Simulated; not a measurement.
# YZn (Fm-3m): a soft mode frozen in, part 2 of 3

Which phase does YZn (Fm-3m) fall into along its unstable mode, and how much energy does it gain?

DFT PBEsol, scalar-relativistic, plane waves, PAW; PAW set soft_1.

So far, highest frequency on the path or at a solved wavevector (cm⁻¹): step 2 (the dispersion) 175. Also lowest frequency on the path (cm⁻¹): step 2 -70.5.

## Step 6: Relaxation from the frozen mode

Starting from the lowest point found, all atoms and the cell are let go, so that strain and other modes of the same symmetry can join in.

File input.yaml:

```yaml
crystal:
  lattice:
    - [0.0, 0.0, -5.8298266502]
    - [5.8298266502, 0.0, 0.0]
    - [2.9149133251, -5.8298266502, -2.9149133251]
  atoms:
    - { symbol: "Y", position: [0.7008461418, 0.2991538582, 0.5] }
    - { symbol: "Y", position: [0.2991538582, 0.7008461418, 0.5] }
    - { symbol: "Y", position: [0.5491538582, 0.4508461418, 0.0] }
    - { symbol: "Y", position: [-0.0491538582, 0.0491538582, 0.0] }
    - { symbol: Zn, position: [0.4454189514, -0.0545810486, 0.0] }
    - { symbol: Zn, position: [0.0545810486, 0.5545810486, 0.0] }
    - { symbol: Zn, position: [0.1954189514, 0.1954189514, 0.5] }
    - { symbol: Zn, position: [0.8045810486, 0.8045810486, 0.5] }
kpoints:
  mp_grid: { grid: [8, 8, 8] }
hamiltonian:
  xc: pbesol
  pseudopotentials: { kind: paw, paw: { folder: soft_1 }, xc_functional: pbe }
scf:
  occupations: { method: methfessel_paxton, width: 0.2 }
output:
  forces: true
  stress: true
  eigenvalues: true
relax:
  adjacent_minimum: "off"
  f_tol: 0.002
  max_steps: 120
  cell: { stress_tol: 0.03 }
```

Started as:

```
dft run input.yaml --threads 4 --pin off --max-ram 10240MiB --backend cpu --events-out ev --progress --plain --runs-dir out
```

Numbers of over 12 decimals in the logs are rounded to 6 here.

The log of the run:

```text
[...]
Crystal: 8 atoms, lattice volume = 198.138 Å³
Basis set: ecut = 420 eV, 3827 PW (Γ), exchange–correlation on 80×80×96 points (8 copies of the dense FFT grid, shifted against one another)
Bands: 56, of which v1, the nominal top of the filled ones, is band 46 counted from 1 (45 counted from 0)
Symmetry: 8 space group operations
[...]
k-points: 95 of 512
[...]
SCF iter   1: F=—  HF=-28308.453305 eV  |F-HF|=—  |Δ(HF+E_count)|=         —  Δρ=8.97e-2  dr2=1.57e1  ethr=3.10e-3  ⟨swp⟩=5.6  Hψ=20733  notcnv=0
[...]
SCF iter   9: F=-28304.897592 eV  HF=-28304.897592 eV  |F-HF|=6.83e-9  |Δ(HF+E_count)|=   4.86e-9  S|Δr|=    0.00e0  Δρ=2.38e-6  dr2=1.26e-8  ethr=1.09e-10  ⟨swp⟩=11.7  Hψ=23450  notcnv=0
SCF 1 converged in 9 iterations: F = -28304.897592 eV  dr2 = 1.26e-8
[...]
relax step   1: F+E_penalty+E_count = -28304.89759225 eV  Δ(F+E_penalty+E_count) = +0.000e0 eV  max|allowed force component| = 2.070e-1 eV/Å  Δτ_max = 0.0000 Å  P = -2.284 GPa  Ω = 198.138 Å³  (9 SCF iters, dr2 threshold 1.00e-7 eV, accepted)
Crystal: 8 atoms, lattice volume = 188.423 Å³
Basis set: ecut = 420 eV, 3705 PW (Γ), exchange–correlation on 80×80×96 points (8 copies of the dense FFT grid, shifted against one another)
[...]
iter 1 solved again at ethr=8.74e-5 eV; its pass at ethr=3.10e-3 eV (dr2=8.04e-2 eV) is discarded
[...]
SCF iter   7: F=-28305.283082 eV  HF=-28305.283082 eV  |F-HF|=3.55e-8  |Δ(HF+E_count)|=   4.10e-9  S|Δr|=    0.00e0  Δρ=6.47e-6  dr2=1.16e-7  ethr=8.70e-10  ⟨swp⟩=9.3  Hψ=24550  notcnv=0
SCF 2 converged in 7 iterations: F = -28305.283082 eV  dr2 = 1.16e-7
relax step   2: F+E_penalty+E_count = -28305.28308203 eV  Δ(F+E_penalty+E_count) = -3.855e-1 eV  max|allowed force component| = 2.331e-1 eV/Å  Δτ_max = 0.0534 Å  P = +0.188 GPa  Ω = 188.423 Å³  energy of the carried Pulay correction = +1.701e-3 eV  (7 SCF iters, dr2 threshold 8.00e-7 eV, accepted)
Crystal: 8 atoms, lattice volume = 180.950 Å³
Basis set: ecut = 420 eV, 3565 PW (Γ), exchange–correlation on 80×80×96 points (8 copies of the dense FFT grid, shifted against one another)
[...]
SCF iter   7: F=-28305.652652 eV  HF=-28305.652652 eV  |F-HF|=7.10e-8  |Δ(HF+E_count)|=   4.06e-6  S|Δr|=    0.00e0  Δρ=2.65e-5  dr2=7.02e-7  ethr=8.70e-10  ⟨swp⟩=11.2  Hψ=34159  notcnv=0
SCF 3 converged in 7 iterations: F = -28305.652652 eV  dr2 = 7.02e-7
[...]
relax step   3: F+E_penalty+E_count = -28305.65265225 eV  Δ(F+E_penalty+E_count) = -3.696e-1 eV  max|allowed force component| = 1.543e-1 eV/Å  Δτ_max = 0.1544 Å  P = +2.140 GPa  Ω = 180.950 Å³  energy of the carried Pulay correction = +3.068e-3 eV  (7 SCF iters, dr2 threshold 8.00e-7 eV, accepted)
[... from here on, the SCF cycles and remarks between the steps are left out ...]
relax step   4: F+E_penalty+E_count = -28305.66187502 eV  Δ(F+E_penalty+E_count) = -9.223e-3 eV  max|allowed force component| = 6.043e-1 eV/Å  Δτ_max = 0.0925 Å  P = +1.565 GPa  Ω = 183.111 Å³  energy of the carried Pulay correction = +2.667e-3 eV  (7 SCF iters, dr2 threshold 8.00e-7 eV, accepted)
relax step   5: F+E_penalty+E_count = -28305.77010525 eV  Δ(F+E_penalty+E_count) = -1.082e-1 eV  max|allowed force component| = 8.948e-2 eV/Å  Δτ_max = 0.0907 Å  P = -1.042 GPa  Ω = 189.996 Å³  energy of the carried Pulay correction = +1.419e-3 eV  (7 SCF iters, dr2 threshold 8.00e-7 eV, accepted)
relax step   6: F+E_penalty+E_count = -28305.78615469 eV  Δ(F+E_penalty+E_count) = -1.605e-2 eV  max|allowed force component| = 4.469e-2 eV/Å  Δτ_max = 0.0251 Å  P = +0.186 GPa  Ω = 186.038 Å³  energy of the carried Pulay correction = +2.131e-3 eV  (7 SCF iters, dr2 threshold 8.00e-7 eV, accepted)
relax step   7: F+E_penalty+E_count = -28305.78839432 eV  Δ(F+E_penalty+E_count) = -2.240e-3 eV  max|allowed force component| = 2.797e-3 eV/Å  Δτ_max = 0.0113 Å  P = +0.042 GPa  Ω = 186.572 Å³  energy of the carried Pulay correction = +2.034e-3 eV  (7 SCF iters, dr2 threshold 1.94e-7 eV, accepted)
relax step   8: F+E_penalty+E_count = -28305.78843590 eV  Δ(F+E_penalty+E_count) = -4.158e-5 eV  max|allowed force component| = 5.201e-4 eV/Å  Δτ_max = 0.0009 Å  P = -0.007 GPa  Ω = 186.701 Å³  energy of the carried Pulay correction = +2.011e-3 eV  (5 SCF iters, dr2 threshold 2.84e-8 eV, accepted)
relax step   9: F+E_penalty+E_count = -28305.78719013 eV  Δ(F+E_penalty+E_count) = +1.246e-3 eV  max|allowed force component| = 5.217e-4 eV/Å  Δτ_max = 0.0000 Å  P = -0.001 GPa  Ω = 186.701 Å³  stress off target by 3.12e-2 GPa  SCF on the basis re-selected at this cell (its energy is not comparable with the rows above)  (7 SCF iters)
relax step  10: F+E_penalty+E_count = -28305.78720295 eV  Δ(F+E_penalty+E_count) = -1.282e-5 eV  max|allowed force component| = 1.145e-4 eV/Å  Δτ_max = 0.0002 Å  P = -0.001 GPa  Ω = 186.705 Å³  energy of the carried Pulay correction = +3.414e-7 eV  (5 SCF iters, dr2 threshold 2.43e-9 eV, accepted)
[...]
SCF iter   1: F=—  HF=-28305.787180 eV  |F-HF|=—  |Δ(HF+E_count)|=         —  Δρ=1.76e-5  dr2=1.35e-8  ethr=1.48e-7  ⟨swp⟩=3.1  Hψ=34615  notcnv=0
eigensolver tolerance schedule: the retry pair's looser diagonalisation over-reported the residual by 10123.58 of it (diagonalisation noise at 0.94 of the residual, at the tolerance the schedule requests for it); recorded, not acted on — ethr = c·dr2/N_el stays at c = 1.0e-1
SCF iter   2: F=—  HF=-28305.787204 eV  |F-HF|=—  |Δ(HF+E_count)|=   2.39e-5  S|Δr|=    0.00e0  Δρ=8.92e-6  dr2=3.78e-9  ethr=1.47e-11  ⟨swp⟩=2.4  Hψ=10164  notcnv=0
[...]
SCF iter   5: F=-28305.787204 eV  HF=-28305.787204 eV  |F-HF|=3.64e-12  |Δ(HF+E_count)|=  1.82e-11  S|Δr|=    0.00e0  Δρ=6.58e-8  dr2=7.88e-12  ethr=1.00e-12  ⟨swp⟩=6.9  Hψ=24045  notcnv=0
SCF 11 converged in 5 iterations: F = -28305.787204 eV  dr2 = 7.88e-12
relax step  11: F+E_penalty+E_count = -28305.78720420 eV  Δ(F+E_penalty+E_count) = -1.250e-6 eV  max|allowed force component| = 1.200e-4 eV/Å  Δτ_max = 0.0000 Å  P = -0.001 GPa  Ω = 186.705 Å³  stress off target by 3.17e-3 GPa  SCF on the basis re-selected at this cell (its energy is not comparable with the rows above)  (5 SCF iters)
basis re-selected at this cell: Δ(F+E_penalty+E_count) = -1.250e-6 eV, ΔP = -0.000 GPa vs the last step (what re-selecting the basis moved, of the pressure what is left beyond the Pulay correction that the steps carried, after the strain that the cell walked since its last selection, with what the two solves' SCF thresholds leave and, on support functions, any second-order correction that the steps lacked; it is no m [...]
SCF converged after 5 iterations
[...]
Free energy (F): -28305.787204 eV
[...]
Internal energy: -28305.804269 eV  (E = F + TS)
E sigma→0 (E₀):  -28305.791470 eV
Entropy (-TS):   0.017065 eV (2.133 meV/atom)
Fermi energy:    9.809453 eV
[...]
--- Forces (eV/Å), atoms counted from 1 ---
  atom   1  Y     -0.00012003     0.00000000    -0.00012003
  atom   2  Y      0.00012003     0.00000000     0.00012003
  atom   3  Y      0.00012003     0.00000000     0.00012003
  atom   4  Y     -0.00012003     0.00000000    -0.00012003
  atom   5  Zn     0.00006544     0.00000000    -0.00006544
  atom   6  Zn    -0.00006544    -0.00000000     0.00006544
  atom   7  Zn     0.00006544    -0.00000000    -0.00006544
  atom   8  Zn    -0.00006544     0.00000000     0.00006544
  max |Σ_I F_I| component: 5.84e-18 eV/Å
--- Stress (GPa, compression-positive) ---
        0.000372       0.000000       0.001365
        0.000000      -0.003166       0.000000
        0.001365       0.000000       0.000372
  P = ⅓ Tr σ = -0.0008 GPa (-0.008 kbar)
--- Band table (eV; the first three rows and the last of 95) ---
  k-point 0: bands = [... 42 lower, 8.7003, 9.2685, 9.4191, 9.6681, 9.7971, 9.8435, 10.2014, 11.4223, ... 6 higher]
  k-point 1: bands = [... 42 lower, 8.8120, 9.3107, 9.4153, 9.7707, 9.8431, 9.9275, 10.4661, 11.2165, ... 6 higher]
  k-point 2: bands = [... 42 lower, 9.0234, 9.4171, 9.4332, 9.7072, 9.9430, 10.5052, 10.8125, 10.8359, ... 6 higher]
  k-point 94: bands = [... 42 lower, 8.8436, 8.8436, 9.4993, 9.4993, 10.0571, 10.0571, 11.0087, 11.0087, ... 6 higher]
--- Relaxed structure (9 steps of the walk, 9 accepted, 2 SCFs on fresh bases) ---
  F+E_penalty+E_count = -28305.78720420 eV   max|allowed force component| = 1.200e-4 eV/Å   (the final SCF, on the basis selected at the relaxed cell)
  cell:  # Å, volume = 186.7054 Å³
    - [-0.609406, 0.0, -5.800776]
    - [5.800776, 0.0, 0.609406]
    - [2.595685, -5.610537, -2.595685]
  atoms:
    - { symbol: Y, position: [0.695878, 0.304122, 0.5] }
    - { symbol: Y, position: [0.304122, 0.695878, 0.5] }
    - { symbol: Y, position: [0.554122, 0.445878, 0] }
    - { symbol: Y, position: [-0.054122, 0.054122, 0] }
    - { symbol: Zn, position: [0.417590, -0.082410, 0] }
    - { symbol: Zn, position: [0.082410, 0.582410, 0] }
    - { symbol: Zn, position: [0.167590, 0.167590, 0.5] }
    - { symbol: Zn, position: [0.832410, 0.832410, 0.5] }
```

It took 3.3 min on 4 threads of Arm Neoverse V1, shared host; peak memory 1.1 GiB; 13 min of CPU time.

Relaxation path:

```
step  energy less that of the first step (eV)  largest force component (eV/Å)  pressure (GPa)  volume (Å³)
   1                                   0.0000                          0.2070           -2.28       198.14
   2                                  -0.3855                          0.2331            0.19       188.42
   3                                  -0.7551                          0.1543            2.14       180.95
   4                                  -0.7643                          0.6043            1.57       183.11
   5                                  -0.8725                          0.0895           -1.04       190.00
   6                                  -0.8886                          0.0447            0.19       186.04
   7                                  -0.8908                          0.0028            0.04       186.57
   8                                  -0.8908                          0.0005           -0.01       186.70
  9*                                  -0.8896                          0.0005            0.00       186.70
  10                                  -0.8896                          0.0001            0.00       186.71
 11*                                  -0.8896                          0.0001            0.00       186.71
```

Relaxation steps marked * repeat the geometry before them on a plane-wave basis chosen anew for their cell, so energy and pressure can jump there.

The run keeps the 8 symmetry operations that it works with, so distortions that break them were not tested.

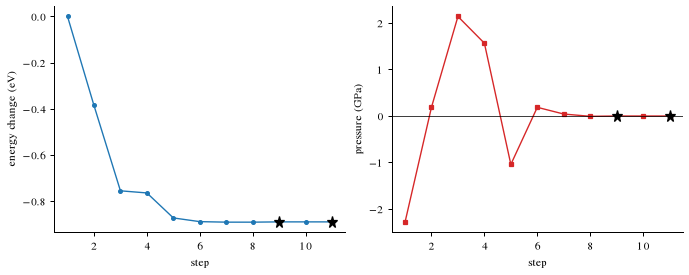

Energy and pressure along the relaxation. Stars mark steps on a basis chosen anew.

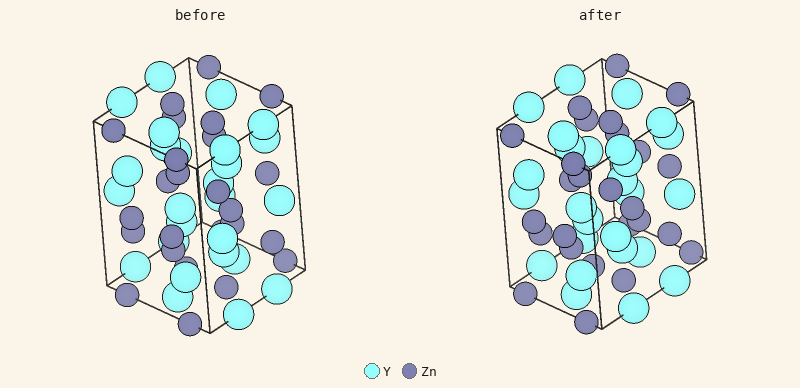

Before and after, at one scale.

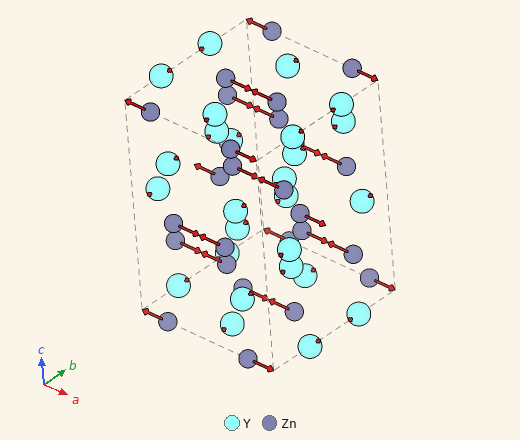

Displacements in the relaxation, exaggerated, measured against the changing cell; the longest in the cell stands for 0.20 Å. Some periodic images of atoms are drawn too.

```
conventional cell, symmetrised  before   after   change
                         a (Å)   8.245   7.342  -11.0 %
                         b (Å)   8.245   9.065  +10.0 %
                         c (Å)  11.660  11.221   -3.8 %
              volume (Å³/atom)   24.77   23.34   -5.8 %
```

The atoms that moved most (Å, as changes of fractional coordinates times the final cell):

```
atom      dx     dy      dz  length
 Zn5  -0.144  0.000   0.144   0.204
 Zn8   0.144  0.000  -0.144   0.204
 Zn7  -0.144  0.000   0.144   0.204
 Zn6   0.144  0.000  -0.144   0.204
  Y3  -0.032  0.000  -0.032   0.045
  Y4   0.032  0.000   0.032   0.045
  Y2  -0.032  0.000  -0.032   0.045
  Y1   0.032  0.000   0.032   0.045
```

The relaxed structure:

```xyz
8
Lattice="-0.6094 0.0000 -5.8008 5.8008 0.0000 0.6094 2.5957 -5.6105 -2.5957" Properties=species:S:1:pos:R:3 pbc="T T T"
Y     2.6379   -2.8053   -5.1491
Y     5.1491   -2.8053   -2.6379
Y     2.2488    0.0000   -2.9426
Y     0.3469    0.0000    0.3469
Zn   -0.7325    0.0000   -2.4726
Zn    3.3282    0.0000   -0.1231
Zn    2.1679   -2.8053   -2.1679
Zn    5.6192   -2.8053   -5.6192
```

Numbers from this step:

```yaml
pressure: -8.07e-4 GPa
volume_per_atom: 23.34 Å³
```

The distorted start has space group Fddd; the relaxation ends in Fddd.

## Step 7: The new phase in its own primitive cell

The relaxed structure is symmetrised, reduced to its primitive cell and relaxed tightly, as its phonons need.

input.yaml, the sections that differ from step 6:

```yaml
crystal:
  lattice:
    - [0.0, 4.5326833035, 5.6105368494]
    - [3.6708530524, 0.0, 5.6105368494]
    - [3.6708530524, 4.5326833035, 0.0]
  atoms:
    - { symbol: "Y", position: [0.5541223066, 0.9458776934, 0.5541223066] }
    - { symbol: "Y", position: [0.9458776934, 0.5541223066, 0.9458776934] }
    - { symbol: "Y", position: [0.6958776934, 0.3041223066, 0.6958776934] }
    - { symbol: "Y", position: [0.3041223066, 0.6958776934, 0.3041223066] }
    - { symbol: Zn, position: [0.8324098651, 0.1675901349, 0.1675901349] }
    - { symbol: Zn, position: [0.1675901349, 0.8324098651, 0.8324098651] }
    - { symbol: Zn, position: [0.0824098651, 0.4175901349, 0.4175901349] }
    - { symbol: Zn, position: [0.4175901349, 0.0824098651, 0.0824098651] }
relax:
  adjacent_minimum: "off"
  f_tol: 0.001
  max_steps: 60
  cell: { stress_tol: 0.01 }
# kpoints, hamiltonian, scf, output: as in step 6
```

The log of the run:

```text
[...]
Crystal: 8 atoms, lattice volume = 186.705 Å³
Basis set: ecut = 420 eV, 3653 PW (Γ), exchange–correlation on 100×90×80 points (8 copies of the dense FFT grid, shifted against one another)
Bands: 56, of which v1, the nominal top of the filled ones, is band 46 counted from 1 (45 counted from 0)
Symmetry: 8 space group operations
[...]
k-points: 95 of 512
[...]
- { symbol: Y, position: [0.945878, 0.5541223066, 0.9458776934] }
    - { symbol: Y, position: [0.695878, 0.3041223066, 0.695878] }
    - { symbol: Y, position: [0.304122, 0.6958776934, 0.304122] }
    - { symbol: Zn, position: [0.832410, 0.167590, 0.167590] }
    - { symbol: Zn, position: [0.167590, 0.8324098651, 0.832410] }
    - { symbol: Zn, position: [0.082410, 0.417590, 0.417590] }
    - { symbol: Zn, position: [0.417590, 0.082410, 0.082410] }
[key lines of the parts left out:]
SCF converged after 6 iterations
Free energy (F): -28305.787204 eV
Fermi energy:    9.809452 eV
P = ⅓ Tr σ = -0.0008 GPa (-0.008 kbar)
```

Run time: 40 s. Hardware: 4 threads; peak memory 1.1 GiB.

Little changed from the start: no atom moved by 0.005 Å and no cell edge by 0.1 %.

The largest force component left is 0.17 meV/Å and the pressure is -0.001 GPa, within the tolerances set. The cell now holds 23.34 Å³/atom.

(Part 2 of 3 ends here.)

[Logs are printed without paths, hosts, clocks, repeated set-up lines and the standing remarks that a program may print on its own settings, such as how far it seeks lower states.]

[Hosts, paths, dates, database ids (printed as entryN), source tags and the programs' standing remarks are cut or masked in the printed files.]
